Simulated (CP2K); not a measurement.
# HF/3-21G run of IBr (iodine monobromide)

Aim: the vertical singlet–triplet gap of IBr (iodine monobromide) at HF/3-21G, from 2 runs. 

Program for the calculation: CP2K 2026.2.

18 further runs of the same task are left out: 13 that didn't finish, 5 set aside as unsound or not needed.

**What was measured.**

From NIST CCCBDB, for the gas: dipole moment 0.74 D.

The results are compared with them further down.

## 1. The molecule

IBr: 2 atoms, total charge 0, spin state singlet. As SMILES, `BrI`. The coordinates come from a PBE0-D4/def2-TZVP relaxation.

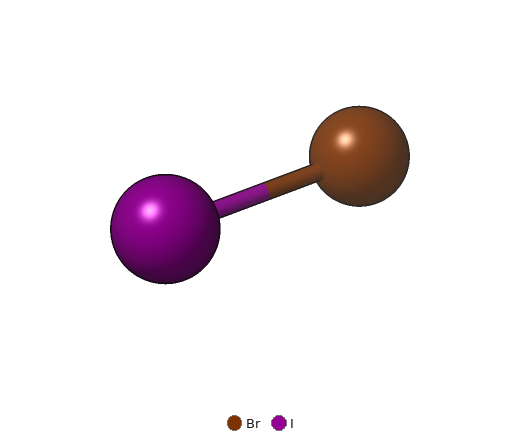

Viewed from a chosen angle; bromine brown, iodine purple.

## 2. A single-point energy at HF/3-21G

File gas.inp:

```
&GLOBAL
 PROJECT gas
 RUN_TYPE ENERGY
 PRINT_LEVEL MEDIUM
&END GLOBAL

&FORCE_EVAL
 METHOD QUICKSTEP
 &DFT
  BASIS_SET_FILE_NAME ./3_21g.basis
  POTENTIAL_FILE_NAME POTENTIAL
  CHARGE 0
  MULTIPLICITY 1
  ! Quickstep
  &QS
   METHOD GAPW
   EPS_DEFAULT 1.0E-10
  &END QS
  ! plane-wave cutoff in Ry
  &MGRID
   CUTOFF 280
   REL_CUTOFF 50
   NGRIDS 4
  &END MGRID
  ! cluster boundary conditions
  &POISSON
   PERIODIC NONE
   POISSON_SOLVER MULTIPOLE
  &END POISSON
  ! SCF settings
  &SCF
   SCF_GUESS ATOMIC
   EPS_SCF 1.0E-06
   MAX_SCF 40
   &OT ON
    MINIMIZER DIIS
    PRECONDITIONER FULL_ALL
   &END OT
   &OUTER_SCF
    EPS_SCF 1.0E-06
    MAX_SCF 10
   &END OUTER_SCF
  &END SCF
  ! functional
  &XC
   &XC_FUNCTIONAL NONE
   &END XC_FUNCTIONAL
   ! exact exchange
   &HF
    FRACTION 1
    &SCREENING
     EPS_SCHWARZ 1.0E-10
     SCREEN_ON_INITIAL_P F
    &END SCREENING
    &INTERACTION_POTENTIAL
     POTENTIAL_TYPE COULOMB
    &END INTERACTION_POTENTIAL
    &MEMORY
     MAX_MEMORY 1050
    &END MEMORY
   &END HF
  &END XC
  ! extra output
  &PRINT
   &MOMENTS
    PERIODIC F
    REFERENCE COM
    MAX_MOMENT 1
   &END MOMENTS
   &MO_CUBES
    NLUMO 5
    NHOMO -1
    WRITE_CUBE F
   &END MO_CUBES
   &LOWDIN ON
   &END LOWDIN
   &HIRSHFELD OFF
   &END HIRSHFELD
  &END PRINT
 &END DFT
 &SUBSYS
  ! box in angstrom
  &CELL
   ABC [angstrom] 7 7 9.5
   PERIODIC NONE
  &END CELL
  &COORD
   UNIT bohr
   Br     0.0000000     0.0000000    -0.0054613
   I      0.0000000     0.0000000     4.6503514
  &END COORD
  &TOPOLOGY
   &CENTER_COORDINATES
   &END CENTER_COORDINATES
  &END TOPOLOGY
  &KIND Br
   BASIS_SET 3-21G
   POTENTIAL ALL
   LEBEDEV_GRID 194
   RADIAL_GRID 100
  &END KIND
  &KIND I
   BASIS_SET 3-21G
   POTENTIAL ALL
   LEBEDEV_GRID 194
   RADIAL_GRID 100
  &END KIND
 &END SUBSYS
&END FORCE_EVAL
```

Run with:

```
OMP_NUM_THREADS=1 cp2k.psmp gas.inp > gas.out
```

The log of the run:

```text
CP2K| version string:                                       CP2K version 2026.2
[...]
 GLOBAL| Method name                                                        CP2K
[...]
 GLOBAL| Run type                                                         ENERGY
[...]
 DFT| Spin restricted Kohn-Sham (RKS) calculation                            RKS
 DFT| Multiplicity                                                             1
[...]
 DFT| Charge                                                                   0
[...]
 QS| Method:                                                                GAPW
[...]
 QS| Density cutoff [a.u.]:                                                140.0
[...]
 QS| Relative density cutoff [a.u.]:                                        25.0
[...]
                             - Atoms:                                          2
[...]
                             - Spherical basis functions:                     53
[...]
 Number of electrons:                                                         88
[...]
     1 OT DIIS     0.15E+00    4.2     0.54501781     -9371.3556431740 -9.37E+03
[...]
    10 OT DIIS     0.15E+00    0.3     0.00000079     -9447.3403656537 -1.26E-08
  *** SCF run converged in    10 steps ***
[...]
  Overlap energy of the core charge distribution:               0.00000001820778
  Self energy of the core charge distribution:              -2275.94078003164896
  Core Hamiltonian energy:                                  -8067.60217951622417
  Hartree energy:                                             276.90913366586199
  Exchange-correlation energy:                                  0.00000000000000
  Hartree-Fock Exchange energy:                              -263.51147474799609
[...]
                     Mulliken Population Analysis
 #  Atom  Element  Kind  Atomic population                           Net charge
       1     Br       1         35.180556                             -0.180556
       2     I        2         52.819444                              0.180556
 # Total charge                             88.000000                 -0.000000
[...]
  Dipole moment [Debye]
    X=  0.5360103E-05 Y=  0.3893294E-05 Z=  0.1044525E+01  Total=      1.0445252
[...]
 HOMO - LUMO gap [eV] :   10.055303
 ENERGY| Total FORCE_EVAL ( QS ) energy [hartree]          -9447.340365653684785
[...]
```

Run time: 19 s. Hardware: 1 thread of Arm Neoverse N1, shared host; peak memory 0.32 GiB.

## 3. The triplet, same level

File run.inp:

```
&GLOBAL
  PROJECT run
  RUN_TYPE ENERGY
  PRINT_LEVEL MEDIUM
&END GLOBAL
&FORCE_EVAL
  METHOD QS
  &DFT
    BASIS_SET_FILE_NAME ./3_21g.basis
    POTENTIAL_FILE_NAME POTENTIAL
    CHARGE 0
    MULTIPLICITY 3
    UNRESTRICTED_KOHN_SHAM T
    &QS
      METHOD GAPW
      EPS_DEFAULT 1.0E-10
    &END QS
    # real-space grids
    &MGRID
      CUTOFF 280
      REL_CUTOFF 50
      NGRIDS 4
    &END MGRID
    # isolated system
    &POISSON
      PERIODIC NONE
      POISSON_SOLVER MULTIPOLE
    &END POISSON
    &SCF
      SCF_GUESS ATOMIC
      EPS_SCF 1.0E-07
      MAX_SCF 150
      ADDED_MOS 5
      &DIAGONALIZATION
        ALGORITHM STANDARD
      &END DIAGONALIZATION
      &MIXING
        METHOD DIRECT_P_MIXING
        ALPHA 0.4
      &END MIXING
    &END SCF
    &XC
      &XC_FUNCTIONAL NONE
      &END XC_FUNCTIONAL
      &HF
        FRACTION 1
        &SCREENING
          EPS_SCHWARZ 1.0E-10
          SCREEN_ON_INITIAL_P F
        &END SCREENING
        &INTERACTION_POTENTIAL
          POTENTIAL_TYPE COULOMB
        &END INTERACTION_POTENTIAL
        &MEMORY
          MAX_MEMORY 1050
        &END MEMORY
      &END HF
    &END XC
    # extra output
    &PRINT
      &MOMENTS
        PERIODIC F
        REFERENCE COM
        MAX_MOMENT 1
      &END MOMENTS
      &MO ON
        ENERGIES T
        OCCUPATION_NUMBERS T
        NDIGITS 6
        &EACH
          QS_SCF 0
        &END EACH
        ADD_LAST NUMERIC
      &END MO
      &LOWDIN ON
      &END LOWDIN
      &HIRSHFELD OFF
      &END HIRSHFELD
    &END PRINT
  &END DFT
  &SUBSYS
    # box in angstrom
    &CELL
      ABC [angstrom] 7 7 9.5
      PERIODIC NONE
    &END CELL
    &COORD
      UNIT bohr
      Br     0.0000000     0.0000000    -0.0054613
      I      0.0000000     0.0000000     4.6503514
    &END COORD
    &TOPOLOGY
      &CENTER_COORDINATES
      &END CENTER_COORDINATES
    &END TOPOLOGY
    &KIND Br
      BASIS_SET 3-21G
      POTENTIAL ALL
      LEBEDEV_GRID 194
      RADIAL_GRID 100
    &END KIND
    &KIND I
      BASIS_SET 3-21G
      POTENTIAL ALL
      LEBEDEV_GRID 194
      RADIAL_GRID 100
    &END KIND
  &END SUBSYS
&END FORCE_EVAL
```

Run with:

```
OMP_NUM_THREADS=1 cp2k.psmp run.inp > run.out
```

The log of the run:

```text
CP2K| version string:                                       CP2K version 2026.2
[...]
 GLOBAL| Method name                                                        CP2K
[...]
 GLOBAL| Run type                                                         ENERGY
[...]
 DFT| Spin unrestricted (spin-polarized) Kohn-Sham calculation               UKS
 DFT| Multiplicity                                                             3
[...]
 DFT| Charge                                                                   0
[...]
 QS| Method:                                                                GAPW
[...]
 QS| Density cutoff [a.u.]:                                                140.0
[...]
 QS| Relative density cutoff [a.u.]:                                        25.0
[...]
                             - Atoms:                                          2
[...]
                             - Spherical basis functions:                     53
[...]
 Number of electrons:                                                         45
[...]
     1 P_Mix/Diag. 0.40E+00    4.4     0.42076164     -9447.5787340837 -9.45E+03
[...]
    19 DIIS/Diag.  0.13E-06    0.4     0.00000006     -9447.2623202065  3.64E-12
  *** SCF run converged in    19 steps ***
[...]
  Overlap energy of the core charge distribution:               0.00000001820778
  Self energy of the core charge distribution:              -2275.94078003164896
  Core Hamiltonian energy:                                  -8067.49736140399364
  Hartree energy:                                             276.73766406257147
  Exchange-correlation energy:                                  0.00000000000000
  Hartree-Fock Exchange energy:                              -263.54744312395064
[...]
  Ideal and single determinant S**2 :                    2.000000       2.005761
[...]
                     Mulliken Population Analysis
 #  Atom  Element  Kind  Atomic population (alpha,beta) Net charge  Spin moment
       1     Br       1        17.994941    17.259701    -0.254641     0.735240
       2     I        2        27.005059    25.740299     0.254641     1.264760
 # Total charge and spin       45.000000    43.000000    -0.000000     2.000000
[...]
  Dipole moment [Debye]
    X= -0.9296781E-09 Y= -0.9298326E-09 Z=  0.2064392E+01  Total=      2.0643917
 ENERGY| Total FORCE_EVAL ( QS ) energy [hartree]          -9447.262320206506047
[...]
```

It took 13 s on 1 thread of Arm Neoverse N1, shared host; peak memory 0.34 GiB.

## 4. What came out

Level: HF/3-21G.

| quantity | value |
| --- | --- |
| singlet: total energy | -9447.34037 Eh |
| singlet: dipole moment | 1.04 D |
| singlet: HOMO energy | -9.98 eV |
| singlet: LUMO energy | 0.08 eV |
| singlet: HOMO–LUMO gap | 10.06 eV |
| triplet: total energy | -9447.26232 Eh |
| triplet: dipole moment | 2.06 D |
| triplet: HOMO energy (highest over α and β) | -7.83 eV |
| triplet: LUMO energy (lowest over α and β) | -2.03 eV |
| triplet: ⟨S²⟩ | 2.006 |
| vertical energy of the triplet above the singlet | 2.124 eV |

**Reading.** At this shape the triplet lies 2.12 eV (205 kJ/mol) above the singlet. Relativity is left out (singlet) although the molecule holds a heavy atom. At HF/3-21G: The measured dipole moment is 0.74 D (NIST CCCBDB); the computed value is 0.30 D (41 %) too high. Relativity is left out (triplet) although the molecule holds a heavy atom.
